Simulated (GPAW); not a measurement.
# AgI (P6_3mc): how ε∞ follows the gap

The empty bands of AgI (P6_3mc) are shifted up rigidly by Δ, and ε∞ along x is computed for each shift. x, y and z are the Cartesian axes of the input cell.

Symmetry: P6_3mc, No. 186, hexagonal system. The conventional cell has a = 4.590 Å, b = 4.590 Å, c = 7.520 Å, α = 90.00°, β = 90.00°, γ = 120.00°. I on site b is surrounded by 4 Ag at 2.78 to 2.82 Å. Ag on site b has 4 I at 2.78 to 2.82 Å as nearest neighbours.

Method: GPAW 26.7.0, PBE, RPA, k-mesh 9×9×4, local fields up to 50 eV, Lorentzian half width 0.15 eV.

Launch of the response step: `OMP_NUM_THREADS=1 python df.py`. The series took 24.2 min in all, its band step included, on 1 thread of Arm Neoverse V1, on a shared host.

```tsv
Δ (eV)	ε∞ along x
0.00	4.867
0.40	4.574
0.80	?
1.20	4.134
1.60	3.959
2.00	3.808
```

With one effective transition at E₀ and fixed dipole strength, ε∞ − 1 = A/(E₀ + Δ), so 1/(ε∞ − 1) is linear in Δ.

Working, on the rows shown:

| x = Δ (eV) | y = 1/(ε∞ − 1) |
| --- | --- |
| 0 | 0.258598 |
| 0.4 | 0.279799 |
| 1.2 | 0.319081 |
| 1.6 | 0.337952 |
| 2 | 0.356125 |

Means: x̄ = 1.04, ȳ = 0.31031. Σ(x − x̄)(y − ȳ) = 0.1342, Σ(x − x̄)² = 2.752. Slope = 0.1342 / 2.752 = 0.04875; intercept = ȳ − slope · x̄ = 0.25961. Turned back into ε∞ along x, the line misses the rows shown by at most 0.015.

Question: Fill in the last column of the withheld row.

Answer: At x = 0.8 the line gives y = 0.29861, that is 4.349. The run gave 4.335, so the interpolation is off by 0.014, 1.3 % of the range in the table.

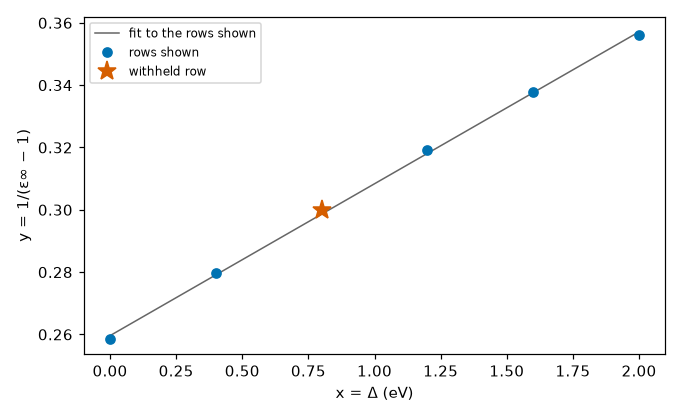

Refitted with all rows, the slope is 0.04867 and the intercept 0.2599. These give E₀ = intercept/slope = 5.3 eV, far above the least direct gap of 1.37 eV: most of the screening comes from transitions well over the edge. Over the first step ε∞ falls by 15 % per eV. The cell comes from an older database entry, whose edges can be off by a per cent or so. Excitons are left out; PBE gaps are as a rule too small. The values come from a sum over the points of one k-mesh and carry its error, which grows as the direct gap shrinks. This version of GPAW has incomplete matrix elements in the optical limit, which can lower ε − 1 by up to a tenth where first-row anions or d states rule. Spin-orbit coupling is left out.

[Logs are printed without paths, hosts, clocks, repeated set-up lines and the standing remarks that a program may print on its own settings, such as how far it seeks lower states.]
